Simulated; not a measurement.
# Te on the P site in AgP₂: how the atoms around it move

Te on the P site in AgP₂, a crystal with space group P2₁/c: charge state +1, in a supercell of 48 atoms. The atoms were relaxed with PBEsol.

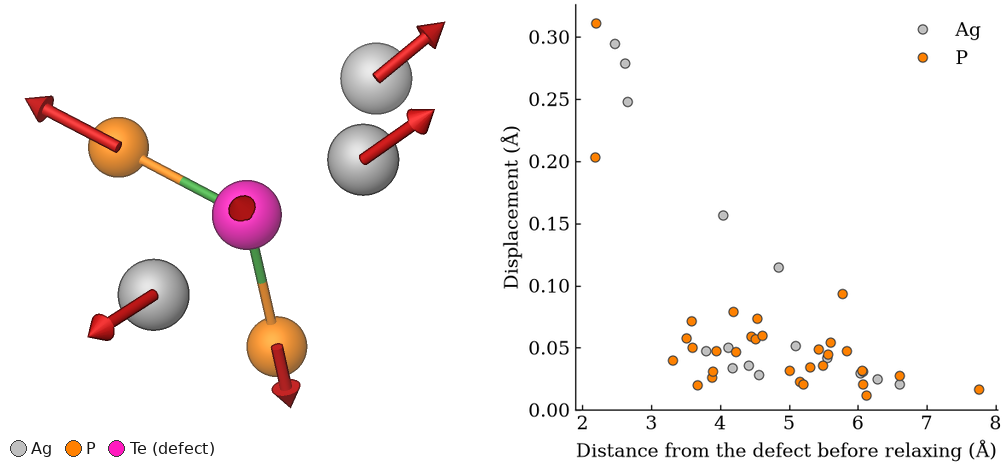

Left: the surroundings of the defect before relaxing, with arrows 5 times as long as the displacements. Right: how far each other atom moves.

The nearest neighbours of the Te atom are two P. Their distance from it grows from 2.18 to 2.50 Å on average. Te itself leaves the site's centre by 0.13 Å. The largest displacement of another atom is 0.31 Å; beyond 4.6 Å, half the shortest distance between a defect and its periodic image, no atom moves by more than 0.12 Å.

Cost of the run (relaxation of atoms, PBEsol, Ag16TeP31, 48 atoms, charge +1, k-mesh 1×1×1, cutoff 420 eV): 62 s of wall time on 4 threads of Arm Neoverse V2, shared host.
